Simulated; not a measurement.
# Unstable phonons of BiTe

BiTe (space group Fm3̄m, No. 225), a = 6.394 Å. Frequencies computed with PBEsol by density-functional perturbation theory on 4 × 4 × 4 wavevectors (a plane-wave cutoff of 420 eV and 12 × 12 × 12 k-points), at the computed lattice constants.

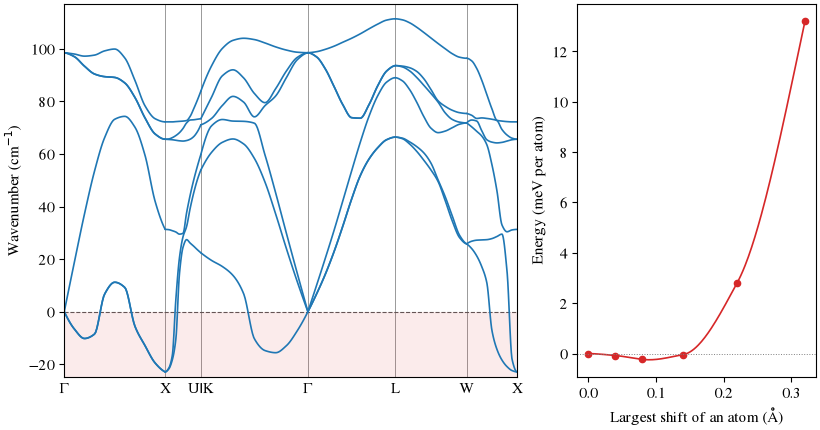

What lies below zero in the plot are imaginary frequencies. Two branches dip below zero; the softest mode has 22.9i cm⁻¹, at X. In the harmonic approximation the energy therefore falls when the atoms are displaced along that mode, so this structure of BiTe isn't a minimum of the energy with PBEsol. In it Te has 78 % of the kinetic energy. The right-hand panel shows the energy as the atoms are moved along this pattern in the fixed cell: it falls to −0.23 meV per atom at a shift of about 0.08 Å and then rises again, one side of a double well. So small an imaginary frequency can change sign with the volume or the settings. Whether the structure survives at higher temperature isn't settled by this: that takes anharmonic calculations.

The run (DFPT phonons, PBEsol, BiTe, 2 atoms, k-mesh 12×12×12, cutoff 420 eV, q-mesh 4×4×4) took 8.1 min on 4 threads of Arm Neoverse V1, shared host.
